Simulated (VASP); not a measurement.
# Shielding tensors and field gradients of MgO

Wanted: the shieldings and field gradients at the nuclei of MgO. The cell is of the wurtzite type, one of the forms listed for this formula. The start is a computed cell from the Materials Project.

Method: LDA; plane waves and PAW (Mg, O), in the first sound run; inputs show where later runs differ, in VASP 6.6.1.

## (1) The starting structure

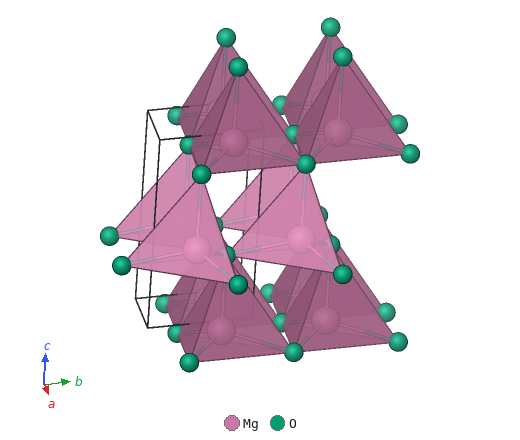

Start, viewed slightly off an axis; magnesium pink, oxygen teal. 2×2×1 cells are drawn. Some periodic images of atoms are drawn too.

## (2) Ground state

Linear response needs an insulator, so the gap is checked first.

INCAR reads:

```
SYSTEM = MgO
PREC = Accurate
ENCUT = 520
EDIFF = 1E-07
NELM = 100
ISMEAR = 0
SIGMA = 0.01
LREAL = .FALSE.
ALGO = Normal
GGA = CA
NBANDS = 14
LORBIT = 11
LWAVE = .FALSE.
LCHARG = .FALSE.
KPAR = 4
```

POSCAR reads:

```
MgO
1.0
    3.3077869865      0.0000000000      0.0000000000
   -1.6538934933      2.8646275606      0.0000000000
    0.0000000000      0.0000000000      4.9828816700
Mg O
2 2
Direct
    0.6666666667      0.3333333333      0.5021597400
    0.3333333333      0.6666666667      0.0021597400
    0.6666666667      0.3333333333      0.9024402600
    0.3333333333      0.6666666667      0.4024402600
```

KPOINTS reads:

```
Automatic mesh
0
Gamma
7 7 4
0 0 0
```

PAW data sets: Mg and O (PBE family, release 64).

Run with:

```console
> mpirun -np 4 vasp_std
```

What it wrote:

```text
[banner, memory and clock lines left out]
running    4 mpi-ranks, on    1 nodes
 distrk:  each k-point on    1 cores,    4 groups
 distr:  one band on    1 cores,    1 groups

 POSCAR found type information on POSCAR MgO
 POSCAR found :  2 types and       4 ions
|                                                                             |
|               ----> ADVICE to this user running VASP <----                  |
|                                                                             |
|     You enforced a specific xc type in the INCAR file but a different       |
|     [... a line on the potential file left out ...]
|     I HOPE YOU KNOW WHAT YOU ARE DOING!                                     |
|                                                                             |

 LDA part: xc-table for (Slater(with rela. corr.)+CA(PZ))
 , standard interpolation
 POSCAR, INCAR and KPOINTS ok, starting setup
 FFT: planning ... GRIDC
 FFT: planning ... GRID_SOFT
 FFT: planning ... GRID
 WAVECAR not read
 entering main loop
       N       E                     dE             d eps       ncg     rms          rms(c)
DAV:   1     0.618526617359E+02    0.61853E+02   -0.75641E+03   672   0.101E+03
DAV:   2    -0.253015505222E+02   -0.87154E+02   -0.80831E+02   884   0.212E+02
DAV:   3    -0.299718511108E+02   -0.46703E+01   -0.46550E+01   846   0.519E+01
DAV:   4    -0.299942686861E+02   -0.22418E-01   -0.22415E-01   798   0.433E+00
DAV:   5    -0.299943918081E+02   -0.12312E-03   -0.12312E-03   846   0.312E-01    0.109E+01
DAV:   6    -0.262209490942E+02    0.37734E+01   -0.12668E+01   690   0.281E+01    0.388E+00
DAV:   7    -0.261068374150E+02    0.11411E+00   -0.26280E-01   720   0.427E+00    0.211E+00
DAV:   8    -0.260457941517E+02    0.61043E-01   -0.11189E-01   828   0.370E+00    0.461E-01
DAV:   9    -0.260434833747E+02    0.23108E-02   -0.61849E-03   834   0.717E-01    0.115E-01
DAV:  10    -0.260436471958E+02   -0.16382E-03   -0.13273E-04   744   0.997E-02    0.112E-02
DAV:  11    -0.260436463490E+02    0.84676E-06   -0.15007E-05   900   0.284E-02    0.936E-03
DAV:  12    -0.260436458980E+02    0.45103E-06   -0.26672E-06   780   0.142E-02    0.164E-03
DAV:  13    -0.260436458624E+02    0.35616E-07   -0.10168E-07   594   0.294E-03
   1 F= -.26043646E+02 E0= -.26043646E+02  d E =-.370013E-25
```

Run time: 6.6 s. Hardware: 4 MPI ranks of AMD EPYC 7R43, shared host; peak memory 0.48 GiB; 24 s of CPU time.

Lines that name or quote the potential files are left out of all logs, and their timing lines are given in words.

Parts of OUTCAR (step 2):

```text
ion  position               nearest neighbor table
   1  0.667  0.333  0.502-   4 1.97   4 1.97   4 1.97   3 1.99   2 3.14   2 3.14   2 3.14   2 3.14
                             2 3.14   2 3.14
   2  0.333  0.667  0.002-   3 1.97   3 1.97   3 1.97   4 1.99   1 3.14   1 3.14   1 3.14   1 3.14
                             1 3.14   1 3.14
   3  0.667  0.333  0.902-   2 1.97   2 1.97   2 1.97   1 1.99
   4  0.333  0.667  0.402-   1 1.97   1 1.97   1 1.97   2 1.99

  LATTYP: Found a hexagonal cell.
 ALAT       =     3.3077869865
 C/A-ratio  =     1.5064094787

 Subroutine GETGRP returns: Found 12 space group operations
 (whereof  6 operations were pure point group operations)

The static configuration has the point symmetry C_3v.
 The point group associated with its full space group is C_6v.

 Found     24 irreducible k-points:

   k-points           NKPTS =     24   k-points in BZ     NKDIM =     24   number of bands    NBANDS=     14

   dimension x,y,z NGX =    28 NGY =   28 NGZ =   40
   dimension x,y,z NGXF=    56 NGYF=   56 NGZF=   80

   ENCUT  =  520.0 eV  38.22 Ry    6.18 a.u.   6.15  6.15  9.26*2*pi/ulx,y,z

   NELECT =      16.0000    total number of electrons

 k-points in reciprocal lattice and weights: Automatic mesh
   0.00000000  0.00000000  0.00000000       0.005
   0.14285714  0.00000000  0.00000000       0.031
   0.28571429  0.00000000  0.00000000       0.031
   0.42857143  0.00000000  0.00000000       0.031
   0.14285714  0.14285714  0.00000000       0.031
   0.28571429  0.14285714  0.00000000       0.061
   0.42857143  0.14285714  0.00000000       0.031
   0.28571429  0.28571429  0.00000000       0.031
   0.00000000  0.00000000  0.25000000       0.010
[...]
0.42857143  0.14285714  0.50000000       0.031
   0.28571429  0.28571429  0.50000000       0.031

 average (electrostatic) potential at core
       1 -36.0617       2 -36.0617       3 -71.2293       4 -71.2293

 E-fermi :   0.8499

 k-point     1 :       0.0000    0.0000    0.0000
  band No.  band energies     occupation
    ...
      4      -0.0181      2.00000
      5      -0.0181      2.00000
      6       0.3288      2.00000
      7       0.3288      2.00000
      8       0.7805      2.00000
      9       4.1458      0.00000
     10       9.1112      0.00000
     11      10.9464      0.00000
     12      14.6058      0.00000
     13      14.6058      0.00000
    ...

 k-point     2 :       0.1429    0.0000    0.0000
  band No.  band energies     occupation
    ...
      4      -0.5299      2.00000
      5      -0.2089      2.00000
      6      -0.1471      2.00000
      7       0.3371      2.00000
      8       0.7052      2.00000
      9       5.0303      0.00000
     10       9.6340      0.00000
     11      10.7702      0.00000
     12      12.8023      0.00000
     13      14.9358      0.00000
    ...

 k-point     3 :       0.2857    0.0000    0.0000
  band No.  band energies     occupation
    ...
      4      -1.5902      2.00000
      5      -0.9168      2.00000
      6      -0.3786      2.00000
      7       0.3064      2.00000
      8       0.4526      2.00000
      9       6.6415      0.00000
     10       9.7519      0.00000
     11      10.4643      0.00000
     12      11.7918      0.00000
     13      13.4862      0.00000
    ...

  Total       -1.1806481     -1.1806481     -1.0747460      0.0000000      0.0000000     -0.0000000
  in kB      -40.0631217    -40.0631217    -36.4695298      0.0000000      0.0000000     -0.0000000
  external PRESSURE =     -38.8652577 kB  Pullay stress =       0.0000000 kB

  energy-cutoff  :      520.00
  volume of cell :       47.22
      direct lattice vectors                 reciprocal lattice vectors
     3.307786987  0.000000000  0.000000000     0.302316928  0.174542760  0.000000000
    -1.653893493  2.864627561  0.000000000     0.000000000  0.349085519  0.000000000
     0.000000000  0.000000000  4.982881670     0.000000000  0.000000000  0.200687086

 POSITION                                       TOTAL-FORCE (eV/Angst)
 -----------------------------------------------------------------------------------
      1.65389      0.95488      2.50220         0.000000      0.000000      0.034673
     -0.00000      1.90975      0.01076        -0.000000     -0.000000      0.034673
      1.65389      0.95488      4.49675        -0.000000      0.000000     -0.034673
     -0.00000      1.90975      2.00531         0.000000     -0.000000     -0.034673
 -----------------------------------------------------------------------------------
    total drift:                               -0.000000     -0.000000      0.001080

  FREE ENERGIE OF THE ION-ELECTRON SYSTEM (eV)
  ---------------------------------------------------
  free  energy   TOTEN  =       -26.0436458624 eV

  energy  without entropy=      -26.0436458624  energy(sigma->0) =      -26.04364586

 total charge
# of ion       s       p       d       tot
------------------------------------------
    1        0.170   0.194   0.083   0.446
    2        0.170   0.194   0.083   0.446
    3        1.532   3.522   0.000   5.054
    4        1.532   3.522   0.000   5.054
--------------------------------------------------
tot          3.404   7.432   0.165  11.002

[... 3 further parts left out ...]
```

The gap is read on the k-mesh alone, so it is an upper bound where the band edges lie off the mesh. The PAW data sets were made with PBE, though LDA sets exist; this is a small mismatch.

A gap read on the k-mesh alone can miss the band edges.

This step gave:

| Quantity | Value |
| --- | --- |
| free energy (TOTEN) | -26.04 eV |
| Fermi energy | 0.8499 eV |
| pressure | -3.887 GPa |
| gap on the k-mesh | 3.365 eV |
| least direct gap on the k-mesh | 3.365 eV |

The cell has a gap of 3.37 eV on this mesh and a pressure of -3.9 GPa, which holds the misfit of the given cell and coordinates with this functional, and any error of cutoff, mesh and data sets.

[end of part 1 of 3]

[Lines on the potential files, build, host, timing and source positions are cut from VASP's logs without a mark.]

[Logs are printed without paths, hosts, clocks, repeated set-up lines and the standing remarks that a program may print on its own settings, such as how far it seeks lower states.]

[Hosts, paths, dates, database ids (printed as entryN), source tags and the programs' standing remarks are cut or masked in the printed files.]
